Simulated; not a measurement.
# Zr (P6_3/mmc, 2 atoms in the cell): in-plane stress against strain, fitted and tested on a withheld row

System: Zr (P6_3/mmc, 2 atoms in the cell), 2 Zr in the cell. From the study “Zr (P6_3/mmc, 2 atoms in the cell): modes against biaxial strain in the (0001) plane, that of a and b”.

Method: DFT PBEsol, scalar-relativistic, plane waves, PAW; PAW set soft_1. Settings shared by all rows: cutoff 420 eV, 15×15×8 k-mesh. The PAW files were made for PBE; the program adapts parts of them to the functional of the run, but their partial waves stay those of PBE, an approximation that was not tested in this session. Only the zone centre was solved, so an instability at another wavevector cannot show here.

Stress is positive in compression; energies are extrapolated to zero smearing, and E0 is that at rest; the edges not held and the atoms are relaxed in each cell; all runs use 15×15×8 k points and Methfessel-Paxton smearing of 0.2 eV.

The table, with one value held back:

```tsv
strain (%)	in-plane stress (GPa)
-4	?
-3	4.19
-2	2.88
-1	1.49
0	0.00
1	-1.54
2	-3.06
3	-4.51
4	-5.85
```

**Question.** What in-plane stress should the row at strain = -4 % hold? Fit a suitable law to the other rows.

**Law.** Hooke's law makes the stress proportional to the strain at first, and higher-order elasticity bends the line, so a cubic is fitted; stress is positive in compression. In symbols, σ = c0 + c1 x + c2 x² + c3 x³, x in %, with in-plane stress in GPa.

**Fit.** Least squares on 8 rows gives c0 = -0.010628, c1 = -1.5198, c2 = -0.016894 and c3 = 0.0079293.

```tsv
strain (%)	computed	fit	computed − fit
-3	4.19	4.183	0.007
-2	2.88	2.898	-0.018
-1	1.49	1.484	0.006
0	0.00	-0.011	0.011
1	-1.54	-1.539	-0.001
2	-3.06	-3.054	-0.006
3	-4.51	-4.508	-0.002
4	-5.85	-5.853	0.003
```

The slope at zero strain gives a biaxial modulus of −100 c1 = 152 GPa in the (0001) plane, that of a and b.

**Prediction.** At strain = -4 % the law predicts 5.291 GPa. The computed value is 5.32 GPa, 0.029 above the prediction (0.6 % of it). The row lies beyond the fitted rows, so this is an extrapolation. The miss is 3.5 times the rms residual of the fit, 0.008.

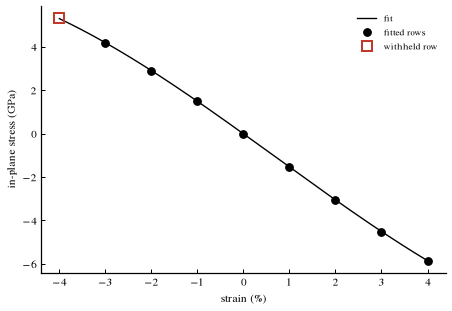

The rows, the fitted law and the withheld row.

Measured cost of this study's runs, whether or not they are used above (PBEsol, Zr, 2 atoms, k-mesh 15×15×8, cutoff 420 eV), all on 4 threads of Arm Neoverse V1, shared host:

| run | runs | wall time |
| --- | --- | --- |
| cell relaxation | 10 | 5.3 to 8 s each |
| DFPT phonons | 9 | 18 to 19 s each |

[Logs are printed without paths, hosts, clocks, repeated set-up lines and the standing remarks that a program may print on its own settings, such as how far it seeks lower states.]

[Hosts, paths, dates, database ids (printed as entryN), source tags and the programs' standing remarks are cut or masked in the printed files.]
